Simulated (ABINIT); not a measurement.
# GaP: electron bands

GaP in the hexagonal space group P6₃mc; a = 3.842 Å and c = 6.333 Å. The plot shows bands computed with LDA in ABINIT (a plane-wave cutoff of 1225 eV). Dots are the computed points. Zero is the top of the valence band.

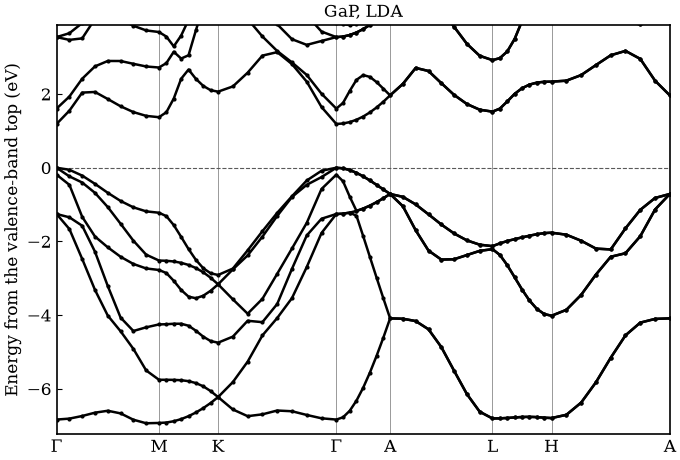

**Where on the path is the highest filled state?** At Γ.

**Where does the lowest empty state lie?** At Γ.

**Is the gap on this path direct, and how large is it?** Direct, 1.19 eV.

LDA as a rule gives too small a gap, so the measured one is probably larger.

Measured cost of this study's runs, whether or not they are used above (ABINIT, LDA, GaP, 4 atoms, cutoff 45 Ha), all on 4 MPI ranks of Intel Xeon Platinum 8488C (Sapphire Rapids), shared host:

| run | k-mesh | wall time |
| --- | --- | --- |
| SCF | 6×6×4 | 79 s |
| bands | – | 2.3 min |

Each time is that of one step. Some steps read the files of earlier runs, which need not all be listed here.
